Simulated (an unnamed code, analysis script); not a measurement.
# Holding the magnetic moment of Os

Osmium (Os) in the hexagonal space group P6₃/mmc, a = 2.734 Å and c = 4.320 Å. The total spin moment was held at a series of values (the cell holds 2 atoms), calculated in the unnamed code with the PBE functional (a plane-wave cutoff of 420 eV and 16 × 16 × 9 k-points). The second plot shows the slope dE/dM, which is the magnetic field needed to hold each moment (1 meV/μB is 17.3 T). Energies count from the state without a moment.

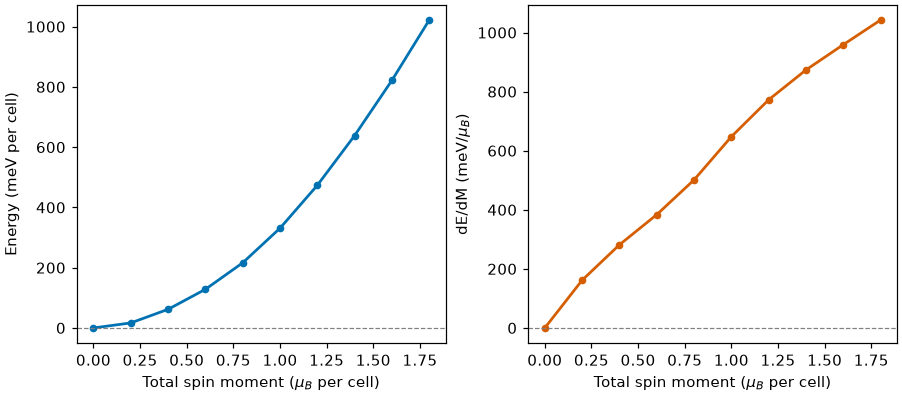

Any uniform moment costs energy: at this level the crystal isn't a ferromagnet. A moment of 0.20 μB per cell costs 17 meV and takes a field of about 2800 T to hold. Antiferromagnetic orders need runs of their own, so this doesn't tell whether one of them lies lower.

Wall times in the study that this comes from, which may hold more runs than are used here (unnamed code, SCF, Os, 2 atoms, k-mesh 16×16×9, cutoff 420 eV), on shared hosts:

| level | hardware | runs | wall time |
| --- | --- | --- | --- |
| PBE, spin-polarised | 2 threads of Arm Neoverse V2 | 1 | 5.2 s |
| PBE | 1 thread of Arm Neoverse V2 | 2 | 2.6 to 2.7 s each |
| PBE, spin-polarised | 1 thread of Arm Neoverse V2 | 13 | 6.4 to 10 s each |
